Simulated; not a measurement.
# Atoms in Ca₂Ta₂O₇

Ca₂Ta₂O₇, cubic, space group Fd3̄m (No. 227), a = 10.431 Å. This is the relaxed structure, by r²SCAN.

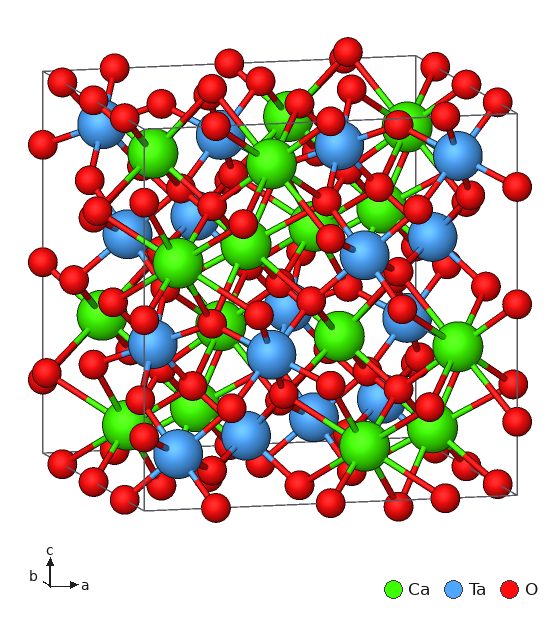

The frame is the conventional cell. Atoms beyond the cell are drawn where they complete the neighbours of those inside.

Each Ca has eight O neighbours, two at 2.26 Å and six at 2.65 Å. Around each Ta lie six O, at the corners of an octahedron, 1.97 Å away. The TaO₆ octahedra share corners with one another. The bonds link all atoms into one three-dimensional net.

With 8 formula units in a cell of 1134.8 Å³ the density is 6.49 g/cm³. Whether Ca₂Ta₂O₇ takes this structure at room conditions isn't tested here.

Run time: 40 s on 4 threads of Arm Neoverse V1, shared host (cell relaxation, r2SCAN, Ca2Ta2O7, 22 atoms, k-mesh 5×5×5, cutoff 500 eV).
